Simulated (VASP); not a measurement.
**PbS: single-point calculation**

The run: single-point calculation of PbS (R3m, 2 atoms in the cell). Method and program: DFT, plane waves, PAW, settings varied from a PBE run (VASP 6.6.1).

The structure derives from a Materials Project entry. The geometry comes from this level: r2scan-rvv10 (a point of a series of strains).

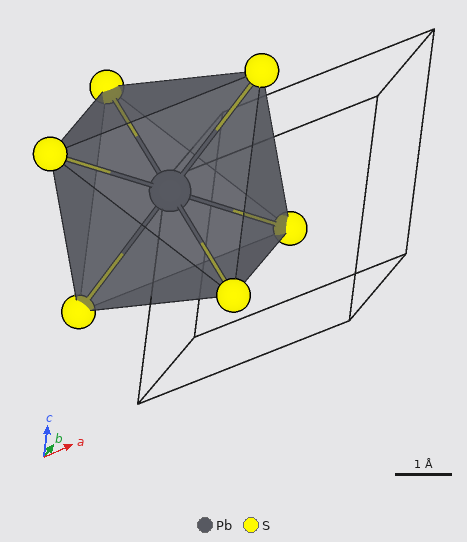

*The structure as given in the input (polyhedral view of the reduced cell, seen slightly off an axis; polyhedra are completed across the faces of the cell). An atom can appear more than once, as a periodic image.*

INCAR
```
ENCUT = 520.000000
SIGMA = 0.020000
EDIFF = 1.00e-07
PREC = Accurate
IBRION = -1
ISIF = 2
ISMEAR = -1
NBANDS = 17
NSW = 0
LASPH = .TRUE.
LCHARG = .FALSE.
LWAVE = .FALSE.
LREAL = .FALSE.
METAGGA = SCAN
ALGO = Damped
TIME = 0.4
NELM = 70
```

KPOINTS
```
KPOINTS created by Atomic Simulation Environment
0
Gamma
8 8 8
0 0 0
```

POSCAR
```
Pb S
 1.0000000000000000
     2.1005109572676153    1.2127305665503221    3.4301898176962839
    -2.1005109572676153    1.2127305665503221    3.4301898176962839
     0.0000000000000000   -2.4254611332923268    3.4301898176285164
 Pb  S
   1   1
Cartesian
  0.0000000000000000 -0.0000000001874929 10.0656554322252081
 -0.0000000000000000 -0.0000000000915203  4.9133111500496573
```

Launched with:
```bash
mpirun -np 1 vasp_std
```

OSZICAR
```
N       E                     dE             d eps       ncg     rms           ort
DAV:   1     0.173542179634E+03    0.17354E+03   -0.91170E+03  1105   0.143E+03
DAV:   2    -0.142707363082E+02   -0.18781E+03   -0.18126E+03  1105   0.379E+02
DAV:   3    -0.731123358382E+02   -0.58842E+02   -0.57034E+02  1105   0.228E+02
DAV:   4    -0.870297759104E+02   -0.13917E+02   -0.13762E+02  1105   0.123E+02
DAV:   5    -0.912158700076E+02   -0.41861E+01   -0.41657E+01  1105   0.531E+01
SDA:   6    -0.855521913300E+02    0.56637E+01   -0.19674E+01  1105   0.492E+01   0.000E+00
DMP:   7    -0.859841690252E+02   -0.43198E+00   -0.90948E+00  1105   0.328E+01  -0.264E+01
DMP:   8    -0.864278645637E+02   -0.44370E+00   -0.48047E-01  1105   0.159E+00  -0.103E+00
DMP:   9    -0.864167846436E+02    0.11080E-01   -0.16326E+00  1105   0.480E+00  -0.189E+00
DMP:  10    -0.864732653979E+02   -0.56481E-01   -0.14201E-01  1105   0.798E-01  -0.116E+00
DMP:  11    -0.864826651262E+02   -0.93997E-02   -0.17708E-01  1105   0.408E-01   0.896E-02
DMP:  12    -0.864888345349E+02   -0.61694E-02   -0.35002E-02  1105   0.156E-01  -0.179E-01
DMP:  13    -0.864910729052E+02   -0.22384E-02   -0.23488E-02  1105   0.468E-02   0.313E-02
DMP:  14    -0.864914268098E+02   -0.35390E-03   -0.30209E-03  1105   0.173E-02  -0.255E-02
DMP:  15    -0.864916343263E+02   -0.20752E-03   -0.37810E-03  1105   0.860E-03   0.224E-03
DMP:  16    -0.864918898550E+02   -0.25553E-03   -0.40889E-04  1105   0.171E-03  -0.181E-03
DMP:  17    -0.864919212242E+02   -0.31369E-04   -0.51994E-04  1105   0.134E-03  -0.114E-04
DMP:  18    -0.864919138804E+02    0.73438E-05   -0.59271E-05  1105   0.181E-04  -0.858E-05
DMP:  19    -0.864919040448E+02    0.98356E-05   -0.79406E-05  1105   0.224E-04  -0.677E-05
DMP:  20    -0.864919181849E+02   -0.14140E-04   -0.15072E-05  1105   0.243E-05   0.351E-05
DMP:  21    -0.864919266264E+02   -0.84415E-05   -0.72355E-06  1105   0.261E-05  -0.210E-05
DMP:  22    -0.864919275666E+02   -0.94021E-06   -0.48229E-06  1105   0.908E-06   0.779E-06
DMP:  23    -0.864919260290E+02    0.15376E-05   -0.72444E-07  1105   0.189E-06  -0.215E-07
DMP:  24    -0.864919259011E+02    0.12795E-06   -0.73730E-07  1105   0.178E-06   0.172E-07
DMP:  25    -0.864919269219E+02   -0.10208E-05   -0.21080E-07  1105   0.348E-07   0.469E-07
DMP:  26    -0.864919275760E+02   -0.65416E-06   -0.12462E-07  1105   0.288E-07   0.623E-08
DMP:  27    -0.864919275910E+02   -0.14923E-07   -0.67486E-08  1105   0.106E-07   0.164E-07
   1 F= -.86491928E+02 E0= -.86491928E+02  d E =-.318281E-08
```

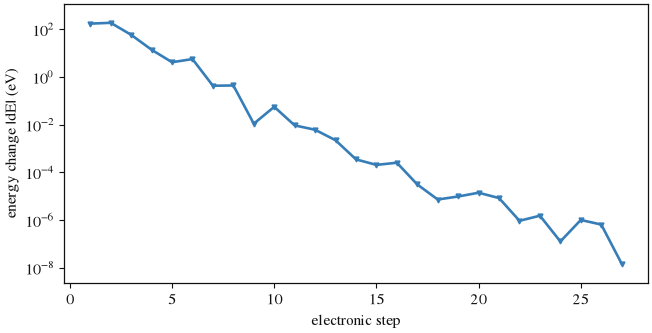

*Convergence of the self-consistent field: energy change |dE| against the electronic step.*

It takes 27 electronic steps.

Parts of OUTCAR
```
k-points           NKPTS =     65   k-points in BZ     NKDIM =     65   number of bands    NBANDS=     17

   NELECT =      20.0000    total number of electrons

   dimension x,y,z NGX =    32 NGY =   32 NGZ =   32
   dimension x,y,z NGXF=    64 NGYF=   64 NGZF=   64

  energy-cutoff  :      520.00
  volume of cell :       52.43
      direct lattice vectors                 reciprocal lattice vectors
     2.100510957  1.212730567  3.430189818     0.238037321  0.137430911  0.097176352
    -2.100510957  1.212730567  3.430189818    -0.238037321  0.137430911  0.097176352
     0.000000000 -2.425461133  3.430189818     0.000000000 -0.274861822  0.097176352

 k-points in reciprocal lattice and weights: KPOINTS created by Atomic Simulation Env
   0.00000000  0.00000000  0.00000000       0.002
   0.12500000 -0.00000000  0.00000000       0.012
   0.12500000  0.12500000  0.12500000       0.004
   0.25000000 -0.00000000  0.00000000       0.012
   0.25000000  0.25000000  0.25000000       0.004
   0.37500000 -0.00000000  0.00000000       0.012
   0.37500000  0.37500000  0.37500000       0.004
   0.50000000 -0.00000000  0.00000000       0.006
   0.50000000  0.50000000  0.50000000       0.002
   0.12500000  0.12500000  0.00000000       0.012
   0.25000000  0.12500000  0.00000000       0.023
   0.12500000  0.12500000 -0.12500000       0.012
   0.25000000  0.12500000  0.25000000       0.012
   0.37500000  0.12500000  0.00000000       0.023
   0.12500000  0.12500000 -0.25000000       0.012
   0.37500000  0.25000000  0.37500000       0.012
   0.50000000  0.12500000  0.00000000       0.023
   0.12500000  0.12500000 -0.37500000       0.012
   0.50000000  0.37500000  0.50000000       0.012
  -0.37500000  0.12500000  0.00000000       0.023
   0.12500000  0.12500000  0.50000000       0.012
  -0.37500000  0.50000000 -0.37500000       0.012
  -0.25000000  0.12500000 -0.00000000       0.023
   0.12500000  0.12500000  0.37500000       0.012
  -0.25000000 -0.37500000 -0.25000000       0.012
  -0.12500000  0.12500000  0.00000000       0.012
   0.12500000  0.12500000  0.25000000       0.012
   0.25000000  0.25000000  0.00000000       0.012
   0.37500000  0.25000000  0.00000000       0.023
   0.25000000  0.25000000 -0.12500000       0.012
   0.37500000  0.12500000  0.37500000       0.012
   0.50000000  0.25000000  0.00000000       0.023
   0.25000000  0.25000000 -0.25000000       0.012
   0.50000000  0.25000000  0.50000000       0.012
  -0.37500000  0.25000000  0.00000000       0.023
   0.25000000  0.25000000 -0.37500000       0.012
  -0.37500000  0.37500000 -0.37500000       0.012
  -0.25000000  0.25000000  0.00000000       0.012
   0.25000000  0.25000000  0.50000000       0.012
   0.37500000  0.37500000  0.00000000       0.012
   0.50000000  0.37500000  0.00000000       0.023
   0.37500000  0.37500000 -0.12500000       0.012
   0.50000000  0.12500000  0.50000000       0.012
  -0.37500000  0.37500000  0.00000000       0.012
   0.37500000  0.37500000 -0.25000000       0.012
   0.50000000  0.50000000  0.00000000       0.006
   0.37500000  0.25000000  0.12500000       0.023
   0.25000000  0.12500000 -0.12500000       0.023
   0.50000000  0.25000000  0.12500000       0.023
   0.25000000  0.12500000 -0.25000000       0.023
   0.50000000  0.25000000  0.37500000       0.023
   0.12500000 -0.37500000 -0.12500000       0.023
  -0.37500000  0.25000000  0.12500000       0.023
  -0.37500000  0.37500000  0.50000000       0.012
   0.12500000  0.50000000 -0.12500000       0.012
   0.50000000  0.37500000  0.12500000       0.023
   0.37500000  0.25000000 -0.12500000       0.023
  -0.37500000  0.37500000  0.12500000       0.023
   0.37500000  0.25000000 -0.25000000       0.023
  -0.37500000  0.25000000  0.50000000       0.023
   0.12500000  0.50000000 -0.25000000       0.023
  -0.25000000  0.37500000  0.12500000       0.023
   0.37500000  0.25000000 -0.37500000       0.023
  -0.37500000  0.50000000  0.12500000       0.023
  -0.25000000  0.50000000  0.25000000       0.012

 E-fermi :   5.8002

 k-point     1 :       0.0000    0.0000    0.0000
  band No.  band energies     occupation
      1     -11.7294      2.00000
      2     -11.7294      2.00000
      3     -11.7171      2.00000
      4     -11.7171      2.00000
      5     -11.7171      2.00000
      6      -8.6647      2.00000
      7      -0.7611      2.00000
      8       3.2391      2.00000
      9       3.2391      2.00000
     10       3.2393      2.00000
     11      10.8050      0.00000
     12      10.8050      0.00000
     13      10.8054      0.00000
     14      12.8309      0.00000
     15      12.8309      0.00000
     16      12.9187      0.00000
     17      14.7714      0.00000

 k-point     2 :       0.1250   -0.0000    0.0000
  band No.  band energies     occupation
      1     -11.7331      2.00000
      2     -11.7330      2.00000
      3     -11.7164      2.00000
      4     -11.7116      2.00000
      5     -11.7115      2.00000
      6      -8.5284      2.00000
      7      -1.2411      2.00000
      8       3.2869      2.00000
      9       3.2872      2.00000
     10       3.6062      2.00000
     11       9.6755      0.00000
     12      10.0640      0.00000
     13      10.0646      0.00000
     14      12.7044      0.00000
     15      13.1941      0.00000
     16      13.1944      0.00000
     17      16.0958      0.00000

 k-point     3 :       0.1250    0.1250    0.1250
  band No.  band energies     occupation
      1     -11.7332      2.00000
      2     -11.7332      2.00000
      3     -11.7164      2.00000
      4     -11.7114      2.00000
      5     -11.7114      2.00000
      6      -8.5284      2.00000
      7      -1.2410      2.00000
      8       3.2870      2.00000
      9       3.2870      2.00000
     10       3.6064      2.00000
     11       9.6760      0.00000
     12      10.0640      0.00000
     13      10.0640      0.00000
     14      12.7048      0.00000
     15      13.1941      0.00000
     16      13.1944      0.00000
     17      16.0470      0.00000

 k-point     4 :       0.2500   -0.0000    0.0000
  band No.  band energies     occupation
      1     -11.7442      2.00000
      2     -11.7440      2.00000
      3     -11.7150      2.00000
      4     -11.6962      2.00000
      5     -11.6960      2.00000
      6      -8.1507      2.00000
      7      -2.2600      2.00000
      8       3.4213      2.00000
      9       3.4215      2.00000
     10       4.3204      2.00000
     11       8.0595      0.00000
     12       8.8521      0.00000
     13       8.8525      0.00000
     14      12.8842      0.00000
     15      14.0642      0.00000
     16      14.0642      0.00000
     17      18.2575      0.00000

 k-point     5 :       0.2500    0.2500    0.2500
  band No.  band energies     occupation
      1     -11.7443      2.00000
      2     -11.7443      2.00000
      3     -11.7151      2.00000
      4     -11.6958      2.00000
      5     -11.6958      2.00000
      6      -8.1507      2.00000
      7      -2.2600      2.00000
      8       3.4214      2.00000
      9       3.4214      2.00000
     10       4.3206      2.00000
     11       8.0599      0.00000
     12       8.8520      0.00000
     13       8.8520      0.00000
     14      12.8844      0.00000
     15      14.0644      0.00000
     16      14.0644      0.00000
     17      18.1735      0.00000

 [... the levels of 59 k-points are left out ...]

 k-point    65 :      -0.2500    0.5000    0.2500
  band No.  band energies     occupation
      1     -11.8577      2.00000
      2     -11.7297      2.00000
      3     -11.7005      2.00000
      4     -11.7005      2.00000
      5     -11.6558      2.00000
      6      -6.9036      2.00000
      7      -2.7966      2.00000
      8       0.9819      2.00000
      9       0.9819      2.00000
     10       4.4428      2.00000
     11       7.8266      0.00000
     12      10.5038      0.00000
     13      10.5039      0.00000
     14      14.1078      0.00000
     15      14.1082      0.00000
     16      18.4427      0.00000
     17      19.1457      0.00000

  Total        0.1243622      0.1243622      0.1320886      0.0000000     -0.0000000      0.0000000
  in kB        3.8004968      3.8004968      4.0366132      0.0000000     -0.0000000      0.0000000
  external PRESSURE =       3.8792022 kB  Pullay stress =       0.0000000 kB

 POSITION                                       TOTAL-FORCE (eV/Angst)
 -----------------------------------------------------------------------------------
      0.00000     -0.00000     10.06566         0.000000      0.000000     -0.001254
      0.00000     -0.00000      4.91331         0.000000     -0.000000      0.001254
 -----------------------------------------------------------------------------------
    total drift:                               -0.000000     -0.000000      0.009452

  FREE ENERGIE OF THE ION-ELECTRON SYSTEM (eV)
  ---------------------------------------------------
  free  energy   TOTEN  =       -86.4919275910 eV

  energy  without entropy=      -86.4919275878  energy(sigma->0) =      -86.49192759
```

Key numbers

```json
{"quantity": "outcome", "value": "converged"}
{"quantity": "space group (tolerance 0.01 Å)", "value": "R3m (160)"}
{"quantity": "electrons treated", "value": "20"}
{"quantity": "free energy", "value": "−86.4919 eV"}
{"quantity": "Fermi energy", "value": "5.800 eV"}
{"quantity": "band gap", "value": "0.60 eV"}
{"quantity": "pressure", "value": "0.39 GPa"}
{"quantity": "largest force (length of the vector)", "value": "0.001 eV/Å"}
{"quantity": "hardware", "value": "1 CPU thread, shared host"}
{"quantity": "wall time", "value": "2.9 min"}
{"quantity": "peak memory", "value": "0.27 GiB"}
```

Settings chosen away from the usual ones: METAGGA = SCAN; GGA = null; ALGO = Damped; TIME = 0.4; NELM = 70. Spin–orbit coupling is left out, which matters for Pb.

Hardware used: one MPI rank of Intel Xeon Platinum 8488C. The machine was shared with other jobs.
